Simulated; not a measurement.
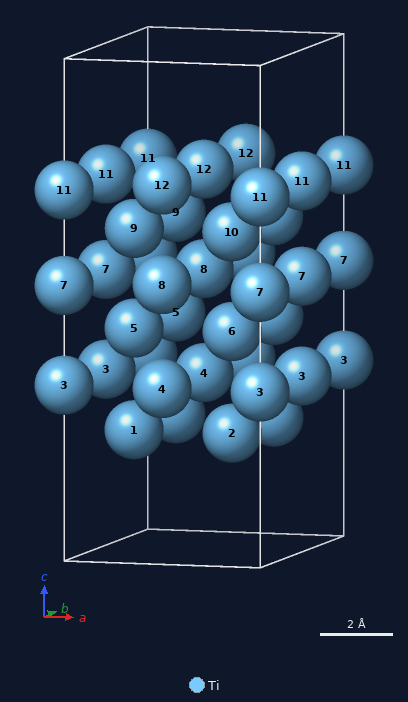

The structure as given in the input (spheres-only view of the 1 × 2 repeat of the cell, with the vacuum cut short, seen slightly off an axis; atoms are numbered from 1 in the order of the input). An atom can appear more than once, as a periodic image.

Single-point calculation of Ti

Ti (slab, 12 atoms in the cell), computed with DFT PBEsol, scalar-relativistic, plane waves, PAW, no spin polarisation.

The structure derives from an entry of the Crystallography Open Database. It belongs to a series of runs on one base structure; here: the slab alone at its places under the adsorbate. Figures and captions count atoms from 1; the log counts them from 0 in places.

### Input
```yaml
crystal:
  lattice:
    - [5.74170706, 0.0, 0.0]
    - [0.0, 4.06, 0.0]
    - [0.0, 0.0, 30.2371337544]
  atoms:
    - { symbol: Ti, position: [0.25, 0.5, 0.3307191773] }
    - { symbol: Ti, position: [0.75, 0.5, 0.3307191773] }
    - { symbol: Ti, position: [0.0, 0.0, 0.3781914911] }
    - { symbol: Ti, position: [0.5, 0.0, 0.3781914911] }
    - { symbol: Ti, position: [0.25, 0.5, 0.4256638048] }
    - { symbol: Ti, position: [0.75, 0.5, 0.4256638048] }
    - { symbol: Ti, position: [0.0, 0.0, 0.4713360005] }
    - { symbol: Ti, position: [0.5, 0.0, 0.4752541643] }
    - { symbol: Ti, position: [0.2513065065, 0.5, 0.5187640239] }
    - { symbol: Ti, position: [0.7486934935, 0.5, 0.5187640239] }
    - { symbol: Ti, position: [0.0, 0.0, 0.5603764779] }
    - { symbol: Ti, position: [0.5, 0.0, 0.5681354401] }
basis:
  ecutwfc: 420.0
  fft_grid_basis: typed
kpoints:
  mp_grid: { grid: [5, 6, 1] }
hamiltonian:
  xc: pbesol
  pseudopotentials: { kind: paw }
scf:
  occupations: { method: gaussian, width: 0.1 }
output:
  forces: true
  eigenvalues: true
  write_density: true
  volumetric_format: npy
efield:
  axis: 3
  dipole_correction: true
  ramp_width: 0.04
```

Launch command:
```bash
dft run input.yaml --threads 4 --pin off --max-ram 8847MiB --backend cpu --events-out ev --progress --plain --runs-dir out
```

### The program's output
```
Engine: dft, aarch64-unknown-linux-gnu
Pseudopotentials: kind: paw
Pseudopotential: Ti, paw, valence charge 12, recommended cutoff 420 eV (normal), Ti.paw
Functional definition: PBEsol
  exchange = pbesol_x
  correlation = pbesol_c
Crystal: 12 atoms, lattice volume = 704.868 Å³
Basis set: ecut = 420 eV, 13799 PW (Γ), exchange–correlation on 80×60×432 points (8 copies of the dense FFT grid, shifted against one another)
Bands: 87, of which v1, the nominal top of the filled ones, is band 72 counted from 1 (71 counted from 0)
Symmetry: 4 space group operations
Space group: Pmm2 (ITA 25), of the structure as read, at distance tolerance 8.9e-5 Å
k-points: 12 of 30
Non-local potential: Ti, projectors of the file, l = 0: 3, l = 1: 2, l = 2: 3, l = 3: 1
PAW form: soft (Blöchl's): semilocal exchange-correlation on the pseudo side does not see the compensation charge
PAW frozen core: Ti, regenerated for the run's functional, and the local potential with it (the file was generated under x = pbe(κ = 0.804, μ = 0.2195149727645171), c = pbe(β = 0.06672455060314922))
PAW one-centre angular grid: Ti, 590 points (default); XC on 64 Gauss nodes
Initial density: superposition of atomic densities (neutral atoms: chi_scale 0, normalization atom), corrected by the library's trained network
Initial wavefunctions: pseudopotential atomic-orbital guess
Functional: x = pbesol(κ = 0.804, μ = 0.12345679012345678), c = pbesol(β = 0.046)
SCF iter   1: F=—  HF=-29679.983761 eV  |F-HF|=—  |Δ(HF+E_count)|=         —  Δρ=5.50e-3  dr2=5.51e-1  ethr=1.77e-3  p=-0.004 e·Å  D=-9.04e-4 V/Å  ΔV_dip=0.03 eV  dr2_dipole=3.83e-2  V_vac-E_F(+/−)=3.56/3.53 eV  ⟨swp⟩=10.0  Hψ=5109  notcnv=0
efield: sawtooth ramp at fractional position 0.9294 (placed from the atoms, in the widest stretch of the axis that holds none; the zero of the levels goes with the place), width 0.0400; the density the first Hamiltonian is built on has a dipole p = -0.004 e·Å; the dipole correction subtracts the counter field D = -9.04e-4 V/Å, which shifts the + side's vacuum level by +0.03 eV against the − side's; the planar-averaged density in the ramp window peaks in size at 7.5e-7 e/Å³
preconditioner: auto → LDOS  [metal: Δε(μ)=0.031 eV  Ē_g=2.165 eV  σ=0.100 eV  W_gap=0.17  n_scr=116 (ndim 8)  ℏωp=9.7 eV  f_vac=0.639  D(μ)=13.96/eV (n_scr^D=70)  β→1.0]
SCF iter   2: F=—  HF=-29679.953470 eV  |F-HF|=—  |Δ(HF+E_count)|=   3.03e-2  Δρ=3.97e-3  dr2=4.89e-1  ethr=3.83e-4  p=-0.015 e·Å  D=-3.74e-3 V/Å  ΔV_dip=0.11 eV  dr2_dipole=8.24e-2  V_vac-E_F(+/−)=3.24/3.13 eV  ⟨swp⟩=3.6  Hψ=1956  notcnv=0  defer=26
SCF iter   3: F=—  HF=-29679.926616 eV  |F-HF|=—  |Δ(HF+E_count)|=   2.69e-2  Δρ=7.26e-4  dr2=8.10e-3  ethr=3.40e-4  p=-0.003 e·Å  D=-7.64e-4 V/Å  ΔV_dip=0.02 eV  dr2_dipole=2.93e-4  V_vac-E_F(+/−)=3.35/3.32 eV  ⟨swp⟩=2.0  Hψ=1426  notcnv=0  defer=26
SCF iter   4: F=—  HF=-29679.927356 eV  |F-HF|=—  |Δ(HF+E_count)|=   7.40e-4  Δρ=4.21e-4  dr2=2.78e-3  ethr=5.63e-6  p=-0.003 e·Å  D=-6.79e-4 V/Å  ΔV_dip=0.02 eV  dr2_dipole=2.36e-4  V_vac-E_F(+/−)=3.32/3.29 eV  ⟨swp⟩=2.5  Hψ=1400  notcnv=0  defer=26
SCF iter   5: F=—  HF=-29679.927342 eV  |F-HF|=—  |Δ(HF+E_count)|=   1.42e-5  Δρ=9.77e-5  dr2=1.33e-4  ethr=1.93e-6  p=-0.002 e·Å  D=-4.75e-4 V/Å  ΔV_dip=0.01 eV  dr2_dipole=1.60e-5  V_vac-E_F(+/−)=3.31/3.29 eV  ⟨swp⟩=2.0  Hψ=1188  notcnv=0  defer=26
SCF iter   6: F=—  HF=-29679.927364 eV  |F-HF|=—  |Δ(HF+E_count)|=   2.20e-5  Δρ=2.94e-5  dr2=1.50e-5  ethr=9.25e-8  p=-0.001 e·Å  D=-3.32e-4 V/Å  ΔV_dip=0.01 eV  dr2_dipole=1.03e-6  V_vac-E_F(+/−)=3.30/3.29 eV  ⟨swp⟩=2.3  Hψ=1752  notcnv=0  defer=26
SCF iter   7: F=—  HF=-29679.927292 eV  |F-HF|=—  |Δ(HF+E_count)|=   7.21e-5  Δρ=1.59e-5  dr2=3.39e-6  ethr=1.04e-8  p=-0.001 e·Å  D=-2.45e-4 V/Å  ΔV_dip=0.01 eV  dr2_dipole=6.31e-8  V_vac-E_F(+/−)=3.30/3.29 eV  ⟨swp⟩=2.4  Hψ=1773  notcnv=0  defer=26
SCF iter   8: F=—  HF=-29679.927292 eV  |F-HF|=—  |Δ(HF+E_count)|=   1.02e-7  Δρ=3.66e-6  dr2=2.94e-7  ethr=2.35e-9  p=-0.001 e·Å  D=-2.26e-4 V/Å  ΔV_dip=0.01 eV  dr2_dipole=5.58e-9  V_vac-E_F(+/−)=3.30/3.29 eV  ⟨swp⟩=2.0  Hψ=1725  notcnv=0  defer=26
SCF iter   9: F=-29679.927292 eV  HF=-29679.927292 eV  |F-HF|=3.60e-8  |Δ(HF+E_count)|=   2.55e-7  Δρ=1.57e-6  dr2=2.60e-8  ethr=6.94e-11  p=-0.001 e·Å  D=-2.14e-4 V/Å  ΔV_dip=0.01 eV  dr2_dipole=7.16e-10  V_vac-E_F(+/−)=3.30/3.29 eV  ⟨swp⟩=16.3  Hψ=4356  notcnv=0
SCF 1 converged in 9 iterations: F = -29679.927292 eV  dr2 = 2.60e-8
  greatest PAW one-centre occupation: 0.999 electrons in one spin orbital (limit 2), on the Ti atom at site 6 (counted from 0), in its partial waves of l = 0
SCF converged after 9 iterations
Free energy (F): -29679.927292 eV
Harris-Foulkes:  -29679.927292 eV  (|F-HF|=3.60e-8)
Internal energy: -29679.848964 eV  (E = F + TS)
E sigma→0 (E₀):  -29679.888128 eV
Entropy (-TS):   -0.078328 eV (-6.527 meV/atom)
Fermi energy:    1.638098 eV
Dipole field:    D = -0.000195 V/Å  (p = -0.000758 e·Å, saw-weighted, corrected)
Work function:   Φ+ = 3.2983 eV   Φ− = 3.2924 eV
Levels:          The Fermi level and band energies are counted from a zero that moves with the ramp; work functions are not
--- Per-component energies (eV) ---
  E_band       = -3548.897057
  E_kinetic    = 3264.040059
  E_local      = -220255.400860  (includes V_loc(G=0)·N_el)
  E_nonlocal   = 120.674607
  E_hartree    = 108410.619826
  E_xc         = -1152.912393
  E_vxc        = -1448.079990  (∫ρ·V_xc dr)
  E_paw        = -12273.151933  (= ΣΔE_a)
  E_vpaw       = -2051.356731  (= ΣTr[D̂ρ^β])
  E_aug_tail   = 0.001321  (compensation charges beyond the density's cutoff)
  E_efield     = 0.000000  (sawtooth field / dipole correction)
  E_vefield    = -0.000801  (∫n·V_field dr)
  E_ewald      = 92204.607798
  E_core_change = 1.672612  (= ΣΔE_core)
  E_smearing   = -0.078328  (= −TS)
  E_closure    = -0.000000  (closes the sum)
  Σ components = -29679.927292   (vs F -29679.927292, Δ=0.00e0)
--- Forces (eV/Å), atoms counted from 1 ---
  atom   1  Ti     0.03836410     0.00000000     0.69682938
  atom   2  Ti    -0.03836410     0.00000000     0.69682938
  atom   3  Ti    -0.00000000     0.00000000    -0.46683279
  atom   4  Ti    -0.00000000     0.00000000    -0.18832343
  atom   5  Ti     0.11019941     0.00000000    -0.41069915
  atom   6  Ti    -0.11019941     0.00000000    -0.41069915
  atom   7  Ti     0.00000000     0.00000000     0.00963040
  atom   8  Ti    -0.00000000     0.00000000    -0.01722911
  atom   9  Ti     0.03956034     0.00000000     0.25812483
  atom  10  Ti    -0.03956034     0.00000000     0.25812483
  atom  11  Ti     0.00000000     0.00000000     0.41141147
  atom  12  Ti    -0.00000000     0.00000000    -0.83719285
  max |Σ_I F_I| component: 2.62e-5 eV/Å
--- Band table (eV; the first three rows and the last of 12) ---
  k-point 0: bands = ["-55.1102", "-55.0858", "-55.0325", "-54.9063", "-54.7273", "-54.6554", "-54.6217", "-54.6078", "-54.5986", "-54.5668", "-54.5552", "-54.5241", "-31.6418", "-31.5927", "-31.5866", "-31.5563", "-31.5293", "-31.5270", "-31.5155", "-31.5008", "-31.3992", "-31.3573", "-31.3014", "-31.2964", "-31.2512", "-31.1860", "-31.1815", "-31.1470", "-31.1432", "-31.1035", "-31.0654", "-31.0601", "-31.0026", "-30.9984", "-30.9943", "-30.9557", "-30.9408", "-30.9401", "-30.9387", "-30.8985", "-30.8412", "-30.8373", "-30.8271", "-30.7998", "-30.7584", "-30.7279", "-30.7020", "-30.6675", "-4.0818", "-2.9173", "-1.5063", "-0.9377", "-0.9168", "-0.8141", "-0.5064", "-0.4931", "-0.1972", "-0.0304", "-0.0270", "0.0051", "0.0249", "0.3777", "0.4132", "0.4374", "0.5734", "0.6106", "0.9788", "1.2781", "1.2965", "1.3701", "1.4242", "1.4708", "1.5568", "1.7722", "1.8665", "1.9149", "2.0183", "2.0531", "2.0637", "2.3250", "2.5967", "2.6012", "2.7368", "2.7378", "2.7488", "2.8605", "3.0127"]
  k-point 1: bands = ["-55.1094", "-55.0843", "-55.0324", "-54.9044", "-54.7184", "-54.6529", "-54.6218", "-54.6077", "-54.6039", "-54.5725", "-54.5550", "-54.5280", "-31.6474", "-31.6106", "-31.5795", "-31.5605", "-31.5357", "-31.5330", "-31.5077", "-31.4840", "-31.4230", "-31.3725", "-31.3228", "-31.3136", "-31.3079", "-31.1981", "-31.1795", "-31.1435", "-31.1425", "-31.1069", "-31.1022", "-30.9999", "-30.9857", "-30.9813", "-30.9574", "-30.9528", "-30.9506", "-30.9066", "-30.8887", "-30.8863", "-30.8707", "-30.8300", "-30.8259", "-30.7971", "-30.7446", "-30.7369", "-30.7283", "-30.6823", "-3.7860", "-2.6710", "-1.3821", "-0.7709", "-0.7292", "-0.7120", "-0.4890", "-0.4715", "-0.3152", "-0.0784", "0.0488", "0.1061", "0.1315", "0.3458", "0.3510", "0.4451", "0.7690", "0.7774", "1.0368", "1.1132", "1.1423", "1.3606", "1.5351", "1.8232", "1.8307", "1.9109", "1.9145", "2.1245", "2.2040", "2.2219", "2.2679", "2.5144", "2.5470", "2.6170", "2.6525", "2.6760", "2.7359", "2.7997", "2.8261"]
  k-point 2: bands = ["-55.1078", "-55.0813", "-55.0322", "-54.9006", "-54.6943", "-54.6479", "-54.6237", "-54.6154", "-54.6074", "-54.5893", "-54.5548", "-54.5339", "-31.6598", "-31.6352", "-31.5747", "-31.5612", "-31.5521", "-31.5372", "-31.5068", "-31.4828", "-31.4738", "-31.4306", "-31.3322", "-31.3236", "-31.3071", "-31.2422", "-31.1841", "-31.1365", "-31.1297", "-31.1051", "-31.0738", "-31.0356", "-31.0300", "-30.9786", "-30.9279", "-30.9149", "-30.8937", "-30.8705", "-30.8522", "-30.8397", "-30.8362", "-30.8163", "-30.8157", "-30.7885", "-30.7769", "-30.7597", "-30.7387", "-30.7193", "-2.9614", "-2.0056", "-1.1025", "-0.9490", "-0.6161", "-0.5917", "-0.5576", "-0.4513", "-0.2231", "-0.1890", "0.2600", "0.2892", "0.4667", "0.6709", "0.6849", "0.7317", "0.7484", "0.7823", "1.1829", "1.3699", "1.5378", "1.5845", "1.6343", "1.7238", "2.0357", "2.0562", "2.1187", "2.1590", "2.1860", "2.2548", "2.4198", "2.5085", "2.5455", "2.5596", "2.6193", "2.6698", "2.7596", "2.8566", "2.8876"]
  k-point 11: bands = ["-55.1048", "-55.0634", "-55.0486", "-54.9012", "-54.6544", "-54.6394", "-54.6349", "-54.6243", "-54.6170", "-54.5865", "-54.5713", "-54.5425", "-31.6539", "-31.6131", "-31.5833", "-31.5187", "-31.5143", "-31.4856", "-31.4804", "-31.4354", "-31.4329", "-31.3978", "-31.3045", "-31.2783", "-31.2770", "-31.2595", "-31.2582", "-31.2512", "-31.1512", "-31.1079", "-31.0933", "-31.0457", "-31.0101", "-30.9960", "-30.9417", "-30.9265", "-30.9115", "-30.9022", "-30.8814", "-30.8813", "-30.8255", "-30.8082", "-30.8035", "-30.7951", "-30.7824", "-30.7694", "-30.7600", "-30.7569", "-1.2374", "-1.2358", "-0.8416", "-0.8377", "-0.5069", "-0.4764", "-0.0249", "-0.0152", "0.0012", "0.0198", "0.5219", "0.5249", "0.8802", "0.8812", "1.0143", "1.0431", "1.1435", "1.1818", "1.2179", "1.3036", "1.3506", "1.4091", "1.4212", "1.4516", "1.5193", "1.5274", "1.7532", "1.7781", "1.8773", "2.0092", "2.0502", "2.0558", "2.2651", "2.3188", "2.3394", "2.3910", "2.4087", "2.4135", "2.4679"]
```

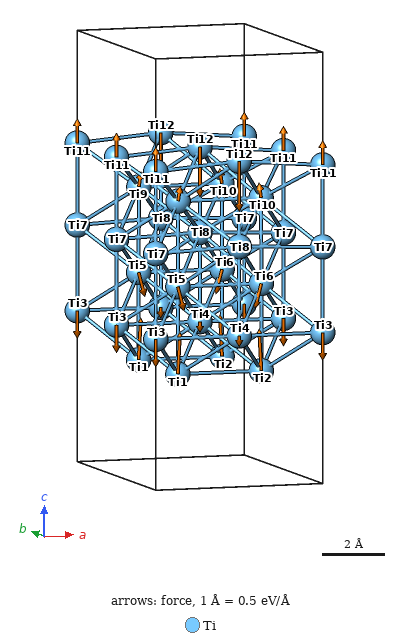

Forces on the atoms as orange arrows (ball-and-stick view of the 1 × 2 repeat of the cell, with the vacuum cut short, seen slightly off an axis; atoms are numbered from 1 in the order of the input); the smallest are left out. The largest act on Ti12 (0.84 eV/Å); Ti1, Ti2 (0.70 eV/Å); Ti3 (0.47 eV/Å); Ti5, Ti6 (0.43 eV/Å), among others. The geometry is not a stationary point of this energy.

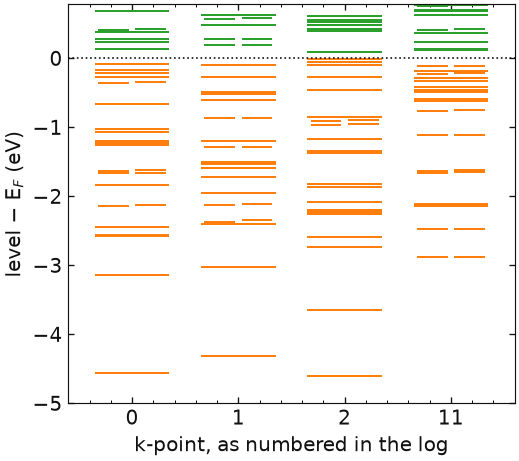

Kohn–Sham levels near the Fermi level (dotted) at the few k-points that the log prints; levels within 0.02 eV of each other stand side by side. The system is metallic on the full mesh.

### Summary

```csv
quantity,value
outcome,converged
electrons treated,144
free energy,−29679.9273 eV
"work function, top face",3.30 eV
"work function, bottom face",3.29 eV
Fermi energy,1.638 eV
gap on the k-point mesh,none (metallic)
work function (upper face),3.30 eV
largest force (length of the vector),0.837 eV/Å
hardware,"4 threads of Arm Neoverse V2, 24 GiB of memory available, shared host"
wall time,18 s (CPU time 68 s)
peak memory,1.6 GiB
```
